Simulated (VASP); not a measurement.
# Efg calculation, with input and output: YTl

The run: efg calculation of YTl (Pm-3m, 2 atoms in the cell). Method and program: Kohn-Sham DFT of a periodic cell, PBE, VASP PAW PBE potentials, recommended, no spin polarisation (VASP 6.6.1).

The structure derives from an entry of the Crystallography Open Database. It belongs to a series of runs on one base structure; here: volume scaled by 1.06, PAW files.

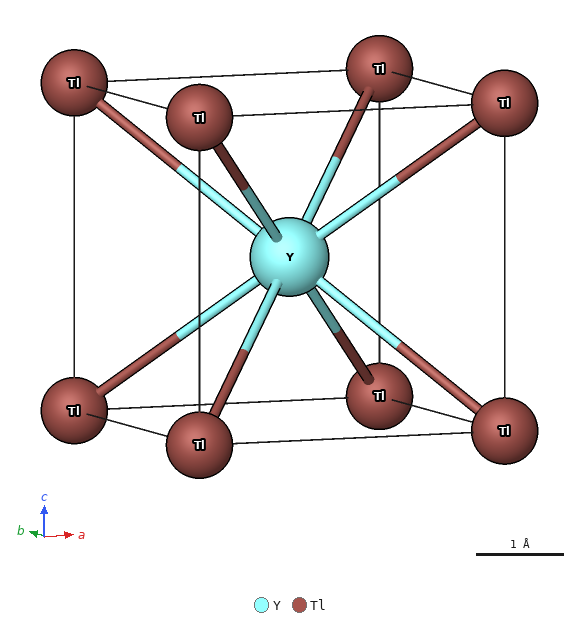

*The structure as given in the input (ball-and-stick view of the cell of the calculation, seen slightly off an axis).*

Near neighbours in the crystal (not all of them lie inside the picture): Y has 8 Tl at 3.31 Å; Tl has 8 Y at 3.31 Å.

### INCAR
```
  PREC = Accurate
  ENCUT = 520
  EDIFF = 1E-8
  ISMEAR = -1
  SIGMA = 0.08
  LREAL = False
  LASPH = True
  NELM = 100
  ALGO = Normal
  ISIF = 2
  LWAVE = False
  LCHARG = False
  GGA = PE
  LEFG = True
  NBANDS = 19
```

### KPOINTS
```
regular mesh
0
Gamma
  11 11 11
```

### POSCAR
```
YTl
1.0
    3.8245676969      0.0000000000      0.0000000000
    0.0000000000      3.8245676969      0.0000000000
    0.0000000000      0.0000000000      3.8245676969
Y Tl
1 1
Direct
    0.5000000000      0.5000000000      0.5000000000
    0.0000000000      0.0000000000      0.0000000000
```

Hardware: 1 thread of Intel Xeon (Granite Rapids), 192 GiB of memory available, shared host.

Launched with:
```bash
cat potpaw_PBE.64/Y_sv/POTCAR potpaw_PBE.64/Tl_d/POTCAR > POTCAR
mpirun -np 1 vasp_std > vasp.out
```

### OSZICAR
```
N       E                     dE             d eps       ncg     rms          rms(c)
DAV:   1     0.108266165288E+03    0.10827E+03   -0.12572E+04  2152   0.119E+03
DAV:   2    -0.471489964650E+01   -0.11298E+03   -0.11107E+03  2434   0.276E+02
DAV:   3    -0.983046820762E+01   -0.51156E+01   -0.50626E+01  3603   0.395E+01
DAV:   4    -0.994294680373E+01   -0.11248E+00   -0.11209E+00  2511   0.494E+00
DAV:   5    -0.994467686663E+01   -0.17301E-02   -0.17297E-02  2550   0.557E-01    0.230E+01
DAV:   6    -0.949650139856E+01    0.44818E+00   -0.54111E-01  2269   0.420E+00    0.149E+01
DAV:   7    -0.943970424431E+01    0.56797E-01   -0.60931E-01  2555   0.462E+00    0.268E+00
DAV:   8    -0.942478958337E+01    0.14915E-01   -0.12304E-01  2302   0.190E+00    0.770E-01
DAV:   9    -0.942347387193E+01    0.13157E-02   -0.72251E-03  2329   0.483E-01    0.153E-01
DAV:  10    -0.942351868490E+01   -0.44813E-04   -0.56694E-04  2532   0.166E-01    0.407E-02
DAV:  11    -0.942348995424E+01    0.28731E-04   -0.89107E-05  2364   0.613E-02    0.413E-02
DAV:  12    -0.942348964950E+01    0.30474E-06   -0.32833E-06  2589   0.112E-02    0.390E-03
DAV:  13    -0.942349012804E+01   -0.47854E-06   -0.53051E-07  2652   0.409E-03    0.231E-03
DAV:  14    -0.942349001725E+01    0.11079E-06   -0.30324E-08  2371   0.116E-03    0.134E-03
DAV:  15    -0.942348999358E+01    0.23671E-07   -0.25289E-09  1367   0.364E-04    0.543E-04
DAV:  16    -0.942349001281E+01   -0.19231E-07   -0.64470E-10  1223   0.162E-04    0.203E-04
DAV:  17    -0.942349001525E+01   -0.24465E-08   -0.14801E-10  1190   0.745E-05
   1 F= -.94234900E+01 E0= -.94071602E+01  d E =-.326596E-01
```

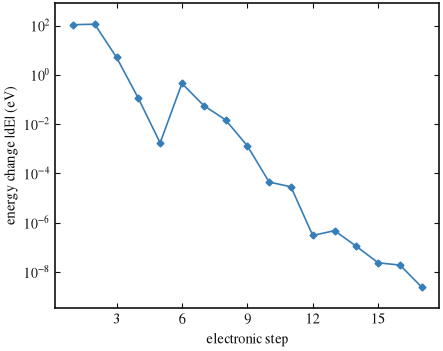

*Convergence of the self-consistent field: energy change |dE| against the electronic step.*

It takes 17 electronic steps. The density is held fixed in the first few steps, and dE rises again when its update begins.

### Parts of OUTCAR
```
PREC = Accurate
   ENCUT = 520
   EDIFF = 1E-8
   ISMEAR = -1
   LREAL = False
   LASPH = True
   NELM = 100
   ISIF = 2
   GGA = PE

 ion  position               nearest neighbor table
   1  0.500  0.500  0.500-   2 3.31   2 3.31   2 3.31   2 3.31   2 3.31   2 3.31   2 3.31   2 3.31

   2  0.000  0.000  0.000-   1 3.31   1 3.31   1 3.31   1 3.31   1 3.31   1 3.31   1 3.31   1 3.31

  LATTYP: Found a simple cubic cell.
 ALAT       =     3.8245676969

  Lattice vectors:

 A1 = (   3.8245676969,   0.0000000000,   0.0000000000)
 A2 = (   0.0000000000,   3.8245676969,   0.0000000000)
 A3 = (   0.0000000000,   0.0000000000,   3.8245676969)

Analysis of symmetry for initial positions (statically):
=====================================================================
 Subroutine PRICEL returns:
 Original cell was already a primitive cell.

 Routine SETGRP: Setting up the symmetry group for a
 simple cubic supercell.

 Subroutine GETGRP returns: Found 48 space group operations
 (whereof 48 operations were pure point group operations)
 out of a pool of 48 trial point group operations.

The static configuration has the point symmetry O_h .

Analysis of symmetry for dynamics (positions and initial velocities):
=====================================================================
 Subroutine PRICEL returns:
 Original cell was already a primitive cell.

 Routine SETGRP: Setting up the symmetry group for a
 simple cubic supercell.

 Subroutine GETGRP returns: Found 48 space group operations
 (whereof 48 operations were pure point group operations)
 out of a pool of 48 trial point group operations.

The dynamic configuration has the point symmetry O_h .

 Subroutine INISYM returns: Found 48 space group operations
 (whereof 48 operations are pure point group operations),
 and found     1 'primitive' translations

----------------------------------------------------------------------------------------

                                     Primitive cell

  volume of cell :      55.9432

  direct lattice vectors                    reciprocal lattice vectors
     3.824567697  0.000000000  0.000000000     0.261467460  0.000000000  0.000000000
     0.000000000  3.824567697  0.000000000     0.000000000  0.261467460  0.000000000
     0.000000000  0.000000000  3.824567697     0.000000000  0.000000000  0.261467460

  length of vectors
     3.824567697  3.824567697  3.824567697     0.261467460  0.261467460  0.261467460

  position of ions in fractional coordinates (direct lattice)
     0.500000000  0.500000000  0.500000000
     0.000000000  0.000000000  0.000000000

  ion indices of the primitive-cell ions
   primitive index   ion index
                 1           1
                 2           2

----------------------------------------------------------------------------------------

 KPOINTS: regular mesh

Automatic generation of k-mesh.
 Grid dimensions read from file:
 generate k-points for:   11   11   11

 Generating k-lattice:

  Cartesian coordinates                     Fractional coordinates (reciprocal lattice)
     0.023769769  0.000000000  0.000000000     0.090909091  0.000000000  0.000000000
     0.000000000  0.023769769  0.000000000     0.000000000  0.090909091  0.000000000
     0.000000000  0.000000000  0.023769769     0.000000000  0.000000000  0.090909091

  Length of vectors
     0.023769769  0.023769769  0.023769769

  Shift w.r.t. Gamma in fractional coordinates (k-lattice)
     0.000000000  0.000000000  0.000000000

 Subroutine IBZKPT returns following result:
 ===========================================

 Found     56 irreducible k-points:

 Following reciprocal coordinates:
            Coordinates               Weight
  0.000000  0.000000  0.000000      1.000000
  0.090909  0.000000  0.000000      6.000000
  0.181818  0.000000  0.000000      6.000000
  0.272727  0.000000  0.000000      6.000000
  0.363636  0.000000  0.000000      6.000000
  0.454545  0.000000  0.000000      6.000000
  0.090909  0.090909  0.000000     12.000000
  0.181818  0.090909  0.000000     24.000000
  0.272727  0.090909  0.000000     24.000000
  0.363636  0.090909  0.000000     24.000000
  0.454545  0.090909  0.000000     24.000000
  0.181818  0.181818  0.000000     12.000000
  0.272727  0.181818  0.000000     24.000000
  0.363636  0.181818  0.000000     24.000000
  0.454545  0.181818  0.000000     24.000000
  0.272727  0.272727  0.000000     12.000000
  0.363636  0.272727  0.000000     24.000000
  0.454545  0.272727  0.000000     24.000000
  0.363636  0.363636  0.000000     12.000000
  0.454545  0.363636  0.000000     24.000000
  0.454545  0.454545  0.000000     12.000000
  0.090909  0.090909  0.090909      8.000000
  0.181818  0.090909  0.090909     24.000000
  0.272727  0.090909  0.090909     24.000000
 [... further k-points ...]
   k-points           NKPTS =     56   k-points in BZ     NKDIM =     56   number of bands    NBANDS=     19
   number of dos      NEDOS =    301   number of ions     NIONS =      2
   total plane-waves  NPLWV =  21952
   dimension x,y,z NGX =    28 NGY =   28 NGZ =   28
   dimension x,y,z NGXF=    56 NGYF=   56 NGZF=   56
   ions per type =               1   1
   NGX,Y,Z   is equivalent  to a cutoff of  12.17, 12.17, 12.17 a.u.
   NGXF,Y,Z  is equivalent  to a cutoff of  24.34, 24.34, 24.34 a.u.
 SYSTEM =  unknown system
   PREC   = accura    normal or accurate (medium, high low for compatibility)
   ISTART =      0    job   : 0-new  1-cont  2-samecut
   ICHARG =      2    charge: 1-file 2-atom 10-const
   ISPIN  =      1    spin polarized calculation?
   LNONCOLLINEAR =      F non collinear calculations
   LSORBIT =      F    spin-orbit coupling
   LASPH  =      T    aspherical Exc in radial PAW
   ENCUT  =  520.0 eV  38.22 Ry    6.18 a.u.   7.11  7.11  7.11*2*pi/ulx,y,z
   NELM   =    100;   NELMIN=  2; NELMDL= -5     # of ELM steps
   EDIFF  = 0.1E-07   stopping-criterion for ELM
   LREAL  =      F    real-space projection
   EDIFFG = 0.1E-06   stopping-criterion for IOM
   NSW    =      0    number of steps for IOM
   IBRION =     -1    ionic relax: 0-MD 1-quasi-New 2-CG
   NFREE  =      0    steps in history (QN), initial steepest desc. (CG)
   ISIF   =      2    stress and relaxation
   ISYM   =      2    0-nonsym 1-usesym 2-fastsym
   POTIM  = 0.5000    time-step for ionic-motion
   TEBEG  =    0.0;   TEEND  =   0.0 temperature during run
   PSTRESS=    0.0 pullay stress
   NELECT =      24.0000    total number of electrons
   NUPDOWN=      -1.0000    fix difference up-down
   EMIN   =  10.00;   EMAX   =-10.00  energy-range for DOS
   EFERMI =   0.00;   METHOD = LEGACY
   ISMEAR =    -1;   SIGMA  =   0.08  broadening in eV -4-tet -1-fermi 0-gaus
   EFERMI_NEDOS =   21; number of points for ismear=-14 and -15
   IALGO  =     38    algorithm
   IMIX   =      4    mixing-type and parameters
     AMIX     =   0.40;   BMIX     =  1.00
     AMIX_MAG =   1.60;   BMIX_MAG =  1.00
  volume/ion in A,a.u.               =      27.97       188.76
  Fermi-wavevector in a.u.,A,eV,Ry     =   1.234704  2.333252 20.742003  1.524494
  Thomas-Fermi vector in A             =   2.369383
   LORBIT       =      0    0 simple, 1 ext, 2 COOP (PROOUT), +10 PAW based schemes
   GGA     = PE    functional components
   LHFCALC =     F    Hartree Fock is set to
   AEXX    =    0.0000 exact exchange contribution
   IVDW    =     0    specifies the selected vdW correction
   LEPSILON=     F    determine dielectric tensor
   LRPA    =     F    only Hartree local field effects (RPA)
 non-spin polarized calculation
  energy-cutoff  :      520.00
  volume of cell :       55.94
 maximum number of plane-waves:      1518
   NGX = 15   NGY = 15   NGZ = 15

 number of electron      23.9999987 magnetization

 Free energy of the ion-electron system (eV)
  ---------------------------------------------------
  ext. energy  EPLUGINS =         0.00000000
  ---------------------------------------------------
  free energy    TOTEN  =        -9.42349002 eV

  energy without entropy =       -9.39083042  energy(sigma->0) =       -9.40716022

 E-fermi :   5.6690     XC(G=0): -10.2151     alpha+bet :-11.4969

 val. band max:        5.6400946813   @ k =   0.4545   0.1818   0.0000
 cond. band min:       5.6693337638   @ k =   0.3636   0.0000   0.0000
 fundamental gap:      0.0292390825
 Fermi energy:         5.6689974746

 k-point     1 :       0.0000    0.0000    0.0000
  band No.  band energies     occupation
      1     -37.6028      2.00000
      2     -17.5133      2.00000
      3     -17.5133      2.00000
      4     -17.5133      2.00000
      5      -5.9689      2.00000
      6      -5.9689      2.00000
      7      -5.7679      2.00000
      8      -5.7679      2.00000
      9      -5.7679      2.00000
     10      -3.1075      2.00000
     11       5.5332      1.69028
     12       5.5332      1.69028
     13       8.5893      0.00000
     14       8.5893      0.00000
     15       8.5893      0.00000
     16       8.9356      0.00000
     17       8.9356      0.00000
     18       8.9356      0.00000
     19      10.5899      0.00000

 k-point     2 :       0.0909    0.0000    0.0000
  band No.  band energies     occupation
      1     -37.6020      2.00000
      2     -17.5279      2.00000
      3     -17.5124      2.00000
      4     -17.5124      2.00000
      5      -5.9661      2.00000
      6      -5.9498      2.00000
      7      -5.7720      2.00000
      8      -5.7720      2.00000
      9      -5.7665      2.00000
     10      -3.0102      2.00000
     11       5.4063      1.92774
     12       5.5454      1.64828
     13       7.9796      0.00000
     14       7.9796      0.00000
     15       8.0441      0.00000
     16       8.9291      0.00000
     17       9.6346      0.00000
     18       9.6346      0.00000
     19      11.3159      0.00000

 k-point     3 :       0.1818    0.0000    0.0000
  band No.  band energies     occupation
      1     -37.5999      2.00000
      2     -17.5665      2.00000
      3     -17.5098      2.00000
      4     -17.5098      2.00000
      5      -5.9587      2.00000
      6      -5.8990      2.00000
      7      -5.7829      2.00000
      8      -5.7829      2.00000
      9      -5.7628      2.00000
     10      -2.7239      2.00000
     11       4.7773      1.99997
     12       5.5790      1.50996
     13       7.3355      0.00000
     14       7.3355      0.00000
     15       7.7112      0.00000
     16       8.9116      0.00000
     17      10.5563      0.00000
     18      10.5563      0.00000
     19      12.3339      0.00000

 k-point     4 :       0.2727    0.0000    0.0000
  band No.  band energies     occupation
      1     -37.5971      2.00000
      2     -17.6165      2.00000
      3     -17.5064      2.00000
      4     -17.5064      2.00000
      5      -5.9490      2.00000
      6      -5.8334      2.00000
      7      -5.7972      2.00000
      8      -5.7972      2.00000
      9      -5.7580      2.00000
     10      -2.2703      2.00000
     11       3.6854      2.00000
     12       5.6249      1.26879
     13       6.8218      0.00000
     14       6.8218      0.00000
     15       8.1067      0.00000
     16       8.8886      0.00000
     17      11.5594      0.00000
     18      11.5594      0.00000
     19      12.9109      0.00000

 k-point     5 :       0.3636    0.0000    0.0000
  band No.  band energies     occupation
      1     -37.5946      2.00000
      2     -17.6620      2.00000
      3     -17.5033      2.00000
      4     -17.5033      2.00000
      5      -5.9401      2.00000
      6      -5.8102      2.00000
      7      -5.8102      2.00000
      8      -5.7740      2.00000
      9      -5.7536      2.00000
     10      -1.7087      2.00000
     11       2.5701      2.00000
     12       5.6693      0.99790
     13       6.4653      0.00010
     14       6.4653      0.00010
     15       8.8675      0.00000
     16       8.8914      0.00000
     17      12.6415      0.00000
     18      12.6415      0.00000
     19      12.8947      0.00000

 [... the levels of 18 k-points are left out ...]

 k-point    24 :       0.2727    0.0909    0.0909
  band No.  band energies     occupation
      1     -37.5956      2.00000
      2     -17.6130      2.00000
      3     -17.5191      2.00000
      4     -17.5182      2.00000
      5      -5.9216      2.00000
      6      -5.8195      2.00000
      7      -5.8130      2.00000
      8      -5.8044      2.00000
      9      -5.7701      2.00000
     10      -2.1159      2.00000
     11       3.8202      2.00000
     12       5.5646      1.57319
     13       6.4598      0.00010
     14       6.7264      0.00000
     15       8.3706      0.00000
     16       8.7960      0.00000
     17      10.5858      0.00000
     18      11.5128      0.00000
     19      14.2328      0.00000

 [... further k-points ...]

------------------------ aborting loop because EDIFF is reached ----------------------------------------

  FORCE on cell =-STRESS in cart. coord.  units (eV):
  Direction    XX          YY          ZZ          XY          YZ          ZX
  --------------------------------------------------------------------------------------
  -------------------------------------------------------------------------------------
  Total       -0.3522752     -0.3522752     -0.3522752     -0.0000000      0.0000000      0.0000000
  in kB      -10.0889416    -10.0889416    -10.0889416     -0.0000000      0.0000000      0.0000000
  external PRESSURE =     -10.0889416 kB  Pullay stress =       0.0000000 kB

 VOLUME and BASIS-vectors are now :
 -----------------------------------------------------------------------------
  energy-cutoff  :      520.00
  volume of cell :       55.94
      direct lattice vectors                 reciprocal lattice vectors
     3.824567697  0.000000000  0.000000000     0.261467460  0.000000000  0.000000000
     0.000000000  3.824567697  0.000000000     0.000000000  0.261467460  0.000000000
     0.000000000  0.000000000  3.824567697     0.000000000  0.000000000  0.261467460

 POSITION                                       TOTAL-FORCE (eV/Angst)
 -----------------------------------------------------------------------------------
      1.91228      1.91228      1.91228         0.000000      0.000000      0.000000
      0.00000      0.00000      0.00000         0.000000      0.000000      0.000000
 -----------------------------------------------------------------------------------
    total drift:                               -0.000000      0.000000      0.000000

  FREE ENERGIE OF THE ION-ELECTRON SYSTEM (eV)
  ---------------------------------------------------
  free  energy   TOTEN  =        -9.4234900153 eV

  energy  without entropy=       -9.3908304182  energy(sigma->0) =       -9.40716022

 Electric field gradients (V/A^2)
---------------------------------------------------------------------
 ion       V_xx      V_yy      V_zz      V_xy      V_xz      V_yz
---------------------------------------------------------------------
   1       0.000     0.000     0.000    -0.000     0.000    -0.000
   2      -0.000    -0.000    -0.000    -0.000    -0.000    -0.000
---------------------------------------------------------------------

 Electric field gradients after diagonalization (V/A^2)
 (convention: |V_zz| > |V_xx| > |V_yy|)
----------------------------------------------------------------------
 ion       V_xx      V_yy      V_zz     asymmetry (V_yy - V_xx)/ V_zz
----------------------------------------------------------------------
   1       0.000     0.000     0.000      -0.182
   2      -0.000    -0.000    -0.000      -0.073
----------------------------------------------------------------------

           NMR quadrupolar parameters

 Cq : quadrupolar parameter    Cq=e*Q*V_zz/h
 eta: asymmetry parameters     (V_yy - V_xx)/ V_zz
 Q  : nuclear electric quadrupole moment in mb (millibarn)
----------------------------------------------------------------------
 ion       Cq(MHz)       eta       Q (mb)
----------------------------------------------------------------------
   1       0.000      -0.182       1.000
   2      -0.000      -0.073       1.000
----------------------------------------------------------------------
```

### CONTCAR
```
YTl
   1.00000000000000
     3.8245676969000000    0.0000000000000000    0.0000000000000000
     0.0000000000000000    3.8245676969000000    0.0000000000000000
     0.0000000000000000    0.0000000000000000    3.8245676969000000
  Y               Tl
     1     1
Direct
     0.5000000000000000    0.5000000000000000    0.5000000000000000
     0.0000000000000000    0.0000000000000000    0.0000000000000000

  0.00000000E+00  0.00000000E+00  0.00000000E+00
  0.00000000E+00  0.00000000E+00  0.00000000E+00
```

### Key numbers

| quantity | value |
| --- | --- |
| outcome | converged |
| space group (tolerance 0.01 Å) | Pm-3m (221) |
| electrons treated | 24 |
| free energy | −9.4235 eV |
| Fermi energy of the self-consistent step | 5.669 eV |
| gap on the k-point mesh | none (metallic) |
| pressure | −1.01 GPa |
| largest force (length of the vector) | under 0.001 eV/Å |
| wall time | 30 s |
| peak memory | 0.21 GiB |

### Remarks

Spin–orbit coupling is left out, which matters for Tl.
